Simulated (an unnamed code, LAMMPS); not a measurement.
**What do other settings change for liquid mixture of ethanol and H2O at 300 K (222 atoms)?**

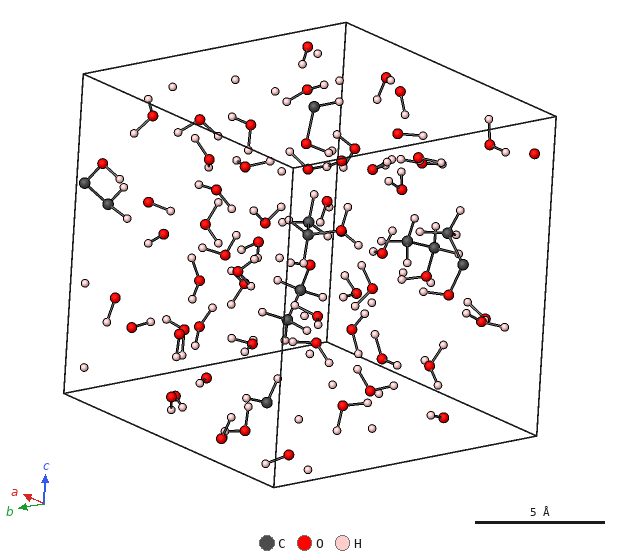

The cell (carbon dark grey, oxygen red, hydrogen pink). Bonds to atoms that aren't drawn are left out.

Density of this cell: 0.946 g/cm³. The cell holds 222 atoms: 12 C, 62 O and 148 H. Cell: a = 13.115 Å, b = 13.115 Å, c = 13.115 Å, α = 90.0°, β = 90.0°, γ = 90.0°. 6 ethanol, 56 H2O placed at random, at 0.946 g/cm³; overlaps pushed apart, then 10 ps at 450 K with MMFF94 bonds, angles, torsions, charges and radii (Halgren, J. Comput. Chem. 17, 490 (1996)) in harmonic and 12-6 forms; SPC/E water (Berendsen, Grigera and Straatsma, J. Phys. Chem. 91, 6269 (1987)). Snapshot after 20 ps at 300 K and fixed volume.

Geometry: as built.

Reference run: Kohn-Sham DFT, PBE+D3(BJ), PAW (set soft_2), plane waves (unnamed code), cutoff 420 eV, Γ point, gaussian smearing of 0.05 eV.

```
r.m.s. force component                           : 0.5669 eV/Å
pressure                                         : -1.823 GPa
gap (highest filled to lowest empty level) : 4.273 eV
SCF cycles                                       : 9
time                                             : 27 s on 4 threads of Intel Xeon Platinum 8488C (Sapphire Rapids), shared host
```

Variants, in no order:
A. functional LDA (no dispersion)
B. rPW86 exchange with PBE correlation+rVV10
C. k-mesh 2×2×2
D. cutoff 350 eV

Q: Order the variants from the smallest to the largest r.m.s. change of the forces.

C, D, B, A.

```tsv
variant	Δ force, r.m.s. (meV/Å)	share of r.m.s. force (%)
C. k-mesh 2×2×2	0.406	0.0716
D. cutoff 350 eV	14.4	2.53
B. rPW86 exchange with PBE correlation+rVV10	58.2	10.3
A. functional LDA (no dispersion)	203	35.8
```

[Logs are printed without paths, hosts, clocks, repeated set-up lines and the standing remarks that a program may print on its own settings, such as how far it seeks lower states.]

[Hosts, paths, dates, database ids (printed as entryN), source tags and the programs' standing remarks are cut or masked in the printed files.]

[The MMFF94 radii named for the starting cell were scaled by 0.96; in molecules described by MMFF94, hydrogen bound to N, O or S took a small fixed 12-6 site in their place.]
